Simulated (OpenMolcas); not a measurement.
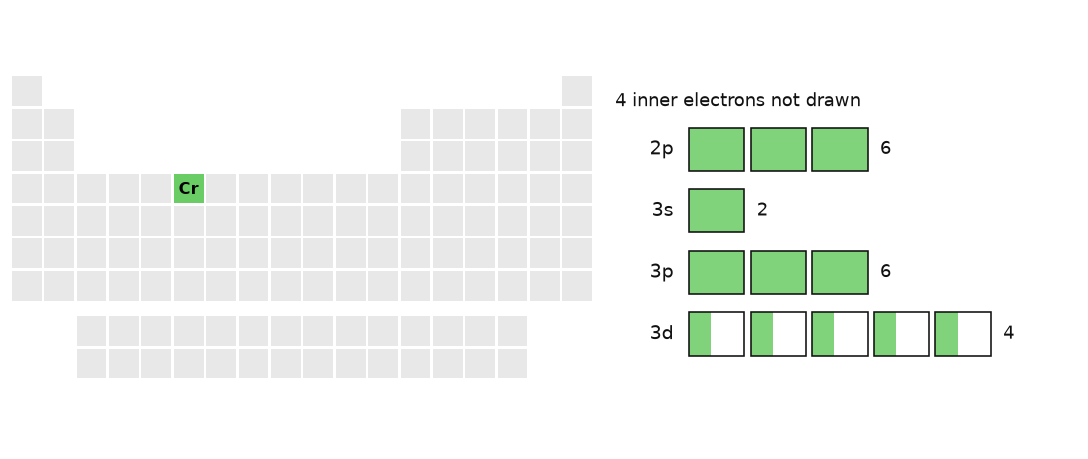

Left, the place of chromium in the periodic table; right, the outer shells of the leading configuration of the lowest level: a box for each of the 2l + 1 orbitals, shaded by the share of the shell that is filled, with the electron count at the right.

**Multiconfigurational calculation: Cr²⁺ (part 1 of 2)**

- system: Cr²⁺, among 6 point charges of −2.2 e at 1.84 Å, trigonal prism (D3h), axial distortion 0.89, whose field is part of the energies.
- method: state-averaged CASSCF, active space 4 electrons in the shell 3d, basis ANO-RCC-VDZP, DKH2 scalar Hamiltonian, spin-orbit coupling by RASSI with atomic mean-field integrals (OpenMolcas)

**Input**
```
&GATEWAY
Coord
1

Cr 0.0 0.0 0.0
Basis=ANO-RCC-VDZP
Group=NoSym
NoMove
AngMom=0.0 0.0 0.0
AMFI
XField
6 Angstrom 0
1.271200 0.000000 1.330282 -2.200000
-0.635600 1.100892 1.330282 -2.200000
-0.635600 -1.100892 1.330282 -2.200000
1.271200 0.000000 -1.330282 -2.200000
-0.635600 1.100892 -1.330282 -2.200000
-0.635600 -1.100892 -1.330282 -2.200000
&SEWARD
&RASSCF
FileOrb=start.orb
Symmetry=1
Spin=5
nActEl=4 0 0
Inactive=9
Ras2=5
CIRoot=5 5 1
SDav=5
CIMx=300
Iter=120 100
PrWF=0.3
OrbListing=Nothing
MaxOrb=0
SupSym
1
10 10 11 12 13 14 23 24 25 26 27
>>> COPY $Project.JobIph JOB001
&RASSCF
FileOrb=start.orb
Symmetry=1
Spin=3
nActEl=4 0 0
Inactive=9
Ras2=5
CIRoot=45 45 1
SDav=45
CIMx=300
Iter=120 100
PrWF=0.3
OrbListing=Nothing
MaxOrb=0
SupSym
1
10 10 11 12 13 14 23 24 25 26 27
>>> COPY $Project.JobIph JOB002
&RASSCF
FileOrb=start.orb
Symmetry=1
Spin=1
nActEl=4 0 0
Inactive=9
Ras2=5
CIRoot=50 50 1
SDav=50
CIMx=300
Iter=120 100
PrWF=0.3
OrbListing=Nothing
MaxOrb=0
SupSym
1
10 10 11 12 13 14 23 24 25 26 27
>>> COPY $Project.JobIph JOB003
&RASSI
NrOfJobIphs=3 5 45 50
1 2 3 4 5
1 2 3 4 5 6 7 8 9 10 11 12 13 14 15 16 17 18 19 20 21 22 23 24 25 26 27
28 29 30 31 32 33 34 35 36 37 38 39 40 41 42 43 44 45
1 2 3 4 5 6 7 8 9 10 11 12 13 14 15 16 17 18 19 20 21 22 23 24 25 26 27
28 29 30 31 32 33 34 35 36 37 38 39 40 41 42 43 44 45 46 47 48 49 50
IphNames
JOB001
JOB002
JOB003
EJob
SpinOrbit
DIPRint=1.0
SOCoupling=1000.0
Subsets=2
Property=9
'ANGMOM' 1 'ANGMOM' 2 'ANGMOM' 3 'MLTPL  1' 1 'MLTPL  1' 2 'MLTPL  1' 3
'AMFI' 1 'AMFI' 2 'AMFI' 3
SOProperty=3
'ANGMOM' 1 'ANGMOM' 2 'ANGMOM' 3
```

The file start.orb holds starting orbitals from an earlier step. A driver script formed the levels outside the program, from RASSI's spin-orbit matrix and the active-space energies, averaged over the components of each term or state.

Run as:
```bash
OMP_NUM_THREADS=1 MOLCAS_MEM=1689 MOLCAS_PROJECT=a pymolcas a.inp > a.log  # once for each step of the input, in one work folder
```

**The program's output (extracts)**
```
--- SEWARD ---
Basis set label: CR.ANO-RCC...5S4P2D1F.

      Electronic valence basis set:
      ------------------
      Associated Effective Charge  24.000000 au
      Associated Actual Charge     24.000000 au
      Nuclear Model: Point charge

      Shell  nPrim  nBasis  Cartesian Spherical Contaminant
         s      21       5        X
         p      15       4        X
         d      10       2                 X
         f       6       1                 X
                  Relativistic Douglas-Kroll-Hess integrals:
                    - DKH order of Hamiltonian: 2
                    - DKH order of Properties : 0
                  Atomic mean-field integrals
--- RASSCF ---
Wave function specifications:
      -----------------------------

      Number of closed shell electrons          18
      Number of electrons in active shells       4
      Max number of holes in RAS1 space          0
      Max nr of electrons in RAS3 space          0
      Number of inactive orbitals                9
      Number of active orbitals                  5
      Number of secondary orbitals              20
      Spin quantum number                      2.0
      State symmetry                             1
Orbital specifications:
      -----------------------

      Symmetry species                           1
                                                 a
      Frozen orbitals                            0
      Inactive orbitals                          9
      Active orbitals                            5
      RAS1 orbitals                              0
      RAS2 orbitals                              5
      RAS3 orbitals                              0
      Secondary orbitals                        20
      Deleted orbitals                           0
      Number of basis functions                 34
      Number of CSFs                             5
      Number of root(s) required                 5
      Iter CI   SX   CI       RASSCF       Energy    max ROT     max BLB   max BLB  Level Ln srch  Step   QN
          iter iter root      energy       change     param      element    value   shift minimum  type update
 Nr of preliminary CI iterations:   1
      Total energies have been shifted. Add                -1000.00 au
        1   1    7    0   -56.42459207    0.00E+00  -1.58E-01*   9  22 1 -2.15E-01*  0.00   0.00    SX    NO
        2   1    8    0   -56.46556007   -4.10E-02*  1.08E-01*   7  20 1  1.69E-01*  0.00   0.00    SX    NO
        3   1    8    0   -56.47178663   -6.23E-03* -7.67E-02    9  22 1 -1.29E-01*  0.00   0.00    SX    NO
        4   1    8    0   -56.47862228   -6.84E-03*  6.43E-02    7  20 1  1.07E-01*  0.00   0.00    SX    NO
        5   1    8    0   -56.48097545   -2.35E-03* -2.67E-02    9  22 1 -8.92E-02*  0.00   0.53    LS   YES
        6   1    7    0   -56.48934620   -8.37E-03*  4.25E-03    9  22 1 -7.54E-03*  0.00   1.13    QN   YES
        7   1    6    0   -56.48946365   -1.17E-04*  6.98E-05    7  20 1  8.24E-04*  0.00   0.97    QN   YES
        8   1    4    0   -56.48946401   -3.55E-07*  2.56E-05    6  16 1  1.02E-04*  0.00   1.13    QN   YES
        9   1    3    0   -56.48946401   -8.75E-09  -3.54E-06   14  27 1  3.11E-06   0.00   1.04    QN   YES
      Convergence after  9 iterations
       10   1    3    0   -56.48946401   -3.59E-11  -3.54E-06    9  22 1 -5.64E-07   0.00   1.04    QN   YES
      Natural orbitals and occupation numbers for root  1
      sym 1:   1.000000   0.000000   1.000000   1.000000   1.000000
      Natural orbitals and occupation numbers for root  2
      sym 1:   1.000000   1.000000   1.000000  -0.000000   1.000000
      Natural orbitals and occupation numbers for root  3
      sym 1:   1.000000   1.000000   0.000000   1.000000   1.000000
::    RASSCF root number  1 Total energy:  -1056.52887315
::    RASSCF root number  2 Total energy:  -1056.52887313
::    RASSCF root number  3 Total energy:  -1056.51990514
::    RASSCF root number  4 Total energy:  -1056.43483434
::    RASSCF root number  5 Total energy:  -1056.43483432
--- RASSCF ---
Wave function specifications:
      -----------------------------

      Number of closed shell electrons          18
      Number of electrons in active shells       4
      Max number of holes in RAS1 space          0
      Max nr of electrons in RAS3 space          0
      Number of inactive orbitals                9
      Number of active orbitals                  5
      Number of secondary orbitals              20
      Spin quantum number                      1.0
      State symmetry                             1
Orbital specifications:
      -----------------------

      Symmetry species                           1
                                                 a
      Frozen orbitals                            0
      Inactive orbitals                          9
      Active orbitals                            5
      RAS1 orbitals                              0
      RAS2 orbitals                              5
      RAS3 orbitals                              0
      Secondary orbitals                        20
      Deleted orbitals                           0
      Number of basis functions                 34
      Number of CSFs                            45
      Number of root(s) required                45
      Iter CI   SX   CI       RASSCF       Energy    max ROT     max BLB   max BLB  Level Ln srch  Step   QN
          iter iter root      energy       change     param      element    value   shift minimum  type update
 Nr of preliminary CI iterations:   1
      Total energies have been shifted. Add                -1000.00 au
        1   1    4    0   -56.35609905    0.00E+00   2.01E-02   10  23 1 -1.46E-02*  0.00   0.00    SX    NO
        2   1    7    0   -56.35689715   -7.98E-04*  1.49E-02    9  22 1 -2.71E-02*  0.00   0.00    SX    NO
        3   1    7    0   -56.35704677   -1.50E-04* -1.40E-02    9  22 1  1.98E-02*  0.00   0.00    SX    NO
        4   1    7    0   -56.35713582   -8.91E-05*  1.22E-02    9  22 1 -1.82E-02*  0.00   0.00    SX    NO
        5   1    7    0   -56.35721518   -7.94E-05*  5.60E-03    9  22 1  1.60E-02*  0.00   0.53    LS   YES
        6   1    5    0   -56.35748201   -2.67E-04* -1.23E-04    9  22 1  3.68E-04*  0.00   1.02    QN   YES
        7   1    4    0   -56.35748214   -1.37E-07* -1.84E-06    6  16 1 -5.36E-06   0.00   1.01    QN   YES
        8   1    3    0   -56.35748214   -5.09E-11  -2.91E-07    6  16 1 -1.35E-06   0.00   1.17    QN   YES
      Convergence after  8 iterations
        9   1    3    0   -56.35748214   -2.27E-13  -2.91E-07    8  21 1 -7.00E-08   0.00   1.17    QN   YES
      Natural orbitals and occupation numbers for root  1
      sym 1:   1.929506   0.048912   0.998166   0.048912   0.974505
      Natural orbitals and occupation numbers for root  2
      sym 1:   0.974505   0.048912   0.998166   0.048912   1.929506
      Natural orbitals and occupation numbers for root  3
      sym 1:   1.339375   0.530459   0.260331   0.530462   1.339372
::    RASSCF root number  1 Total energy:  -1056.49363118
::    RASSCF root number  2 Total energy:  -1056.49363117
::    RASSCF root number  3 Total energy:  -1056.46993969
::    RASSCF root number  4 Total energy:  -1056.46993969
::    RASSCF root number  5 Total energy:  -1056.46608548
::    RASSCF root number  6 Total energy:  -1056.46608548
::    RASSCF root number  7 Total energy:  -1056.44697967
::    RASSCF root number  8 Total energy:  -1056.44697967
::    RASSCF root number  9 Total energy:  -1056.44380350
::    RASSCF root number 10 Total energy:  -1056.43378835
::    RASSCF root number 11 Total energy:  -1056.43378834
::    RASSCF root number 12 Total energy:  -1056.43016307
::    RASSCF root number 13 Total energy:  -1056.43016307
::    RASSCF root number 14 Total energy:  -1056.42292581
::    RASSCF root number 15 Total energy:  -1056.42292581
::    RASSCF root number 16 Total energy:  -1056.41474848
::    RASSCF root number 17 Total energy:  -1056.41474848
::    RASSCF root number 18 Total energy:  -1056.41459700
::    RASSCF root number 19 Total energy:  -1056.40621589
::    RASSCF root number 20 Total energy:  -1056.40621589
::    RASSCF root number 21 Total energy:  -1056.40239980
::    RASSCF root number 22 Total energy:  -1056.37608144
::    RASSCF root number 23 Total energy:  -1056.37608143
::    RASSCF root number 24 Total energy:  -1056.36851524
::    RASSCF root number 25 Total energy:  -1056.33796067
::    RASSCF root number 26 Total energy:  -1056.33796067
::    RASSCF root number 27 Total energy:  -1056.33693449
::    RASSCF root number 28 Total energy:  -1056.33693448
::    RASSCF root number 29 Total energy:  -1056.32964955
::    RASSCF root number 30 Total energy:  -1056.32964955
--- RASSCF ---
Wave function specifications:
      -----------------------------

      Number of closed shell electrons          18
      Number of electrons in active shells       4
      Max number of holes in RAS1 space          0
      Max nr of electrons in RAS3 space          0
      Number of inactive orbitals                9
      Number of active orbitals                  5
      Number of secondary orbitals              20
      Spin quantum number                      0.0
      State symmetry                             1
Orbital specifications:
      -----------------------

      Symmetry species                           1
                                                 a
      Frozen orbitals                            0
      Inactive orbitals                          9
      Active orbitals                            5
      RAS1 orbitals                              0
      RAS2 orbitals                              5
      RAS3 orbitals                              0
      Secondary orbitals                        20
      Deleted orbitals                           0
      Number of basis functions                 34
      Number of CSFs                            50
      Number of root(s) required                50
      Iter CI   SX   CI       RASSCF       Energy    max ROT     max BLB   max BLB  Level Ln srch  Step   QN
          iter iter root      energy       change     param      element    value   shift minimum  type update
 Nr of preliminary CI iterations:   1
      Total energies have been shifted. Add                -1000.00 au
        1   1    3    0   -56.29217257    0.00E+00   1.04E-02   12  25 1 -8.50E-03*  0.00   0.00    SX    NO
        2   1    7    0   -56.29236327   -1.91E-04*  5.84E-03    9  22 1 -1.33E-02*  0.00   0.00    SX    NO
        3   1    7    0   -56.29239552   -3.23E-05* -5.81E-03    9  22 1  9.83E-03*  0.00   0.00    SX    NO
        4   1    7    0   -56.29241628   -2.08E-05*  5.11E-03    9  22 1 -9.17E-03*  0.00   0.00    SX    NO
        5   1    7    0   -56.29243415   -1.79E-05*  2.38E-03    9  22 1  8.17E-03*  0.00   0.53    LS   YES
        6   1    5    0   -56.29250539   -7.12E-05* -3.67E-05    9  22 1  8.26E-05   0.00   1.01    QN   YES
        7   1    3    0   -56.29250540   -1.08E-08* -1.65E-06    6  16 1 -5.72E-06   0.00   1.02    QN   YES
        8   1    3    0   -56.29250540   -3.14E-11   2.24E-07    6  16 1 -1.14E-06   0.00   1.20    QN   YES
      Convergence after  8 iterations
        9   1    3    0   -56.29250540   -4.55E-13   2.24E-07    6  16 1  1.39E-08   0.00   1.20    QN   YES
      Natural orbitals and occupation numbers for root  1
      sym 1:   1.548076   0.145975   0.611897   0.145976   1.548076
      Natural orbitals and occupation numbers for root  2
      sym 1:   0.966603   0.080030   0.977420   0.080030   1.895917
      Natural orbitals and occupation numbers for root  3
      sym 1:   1.895917   0.080030   0.977420   0.080030   0.966603
::    RASSCF root number  1 Total energy:  -1056.43772665
::    RASSCF root number  2 Total energy:  -1056.42941749
::    RASSCF root number  3 Total energy:  -1056.42941748
::    RASSCF root number  4 Total energy:  -1056.41290964
::    RASSCF root number  5 Total energy:  -1056.41290964
::    RASSCF root number  6 Total energy:  -1056.41060897
::    RASSCF root number  7 Total energy:  -1056.41060897
::    RASSCF root number  8 Total energy:  -1056.41009657
::    RASSCF root number  9 Total energy:  -1056.41009657
::    RASSCF root number 10 Total energy:  -1056.40201666
::    RASSCF root number 11 Total energy:  -1056.40201666
::    RASSCF root number 12 Total energy:  -1056.38977747
::    RASSCF root number 13 Total energy:  -1056.38977747
::    RASSCF root number 14 Total energy:  -1056.38897424
::    RASSCF root number 15 Total energy:  -1056.38897424
::    RASSCF root number 16 Total energy:  -1056.37348075
::    RASSCF root number 17 Total energy:  -1056.36657368
::    RASSCF root number 18 Total energy:  -1056.36657366
::    RASSCF root number 19 Total energy:  -1056.36151795
::    RASSCF root number 20 Total energy:  -1056.36151794
::    RASSCF root number 21 Total energy:  -1056.36119704
::    RASSCF root number 22 Total energy:  -1056.34888527
::    RASSCF root number 23 Total energy:  -1056.34888525
::    RASSCF root number 24 Total energy:  -1056.33863559
::    RASSCF root number 25 Total energy:  -1056.33863558
::    RASSCF root number 26 Total energy:  -1056.33673820
::    RASSCF root number 27 Total energy:  -1056.33673820
::    RASSCF root number 28 Total energy:  -1056.27951699
::    RASSCF root number 29 Total energy:  -1056.27942576
::    RASSCF root number 30 Total energy:  -1056.27942576
```

(Continued in part 2.) Outcome of the run: converged.

The OpenMolcas run behind this took 24 s (wall time) on one thread (processor not recorded).
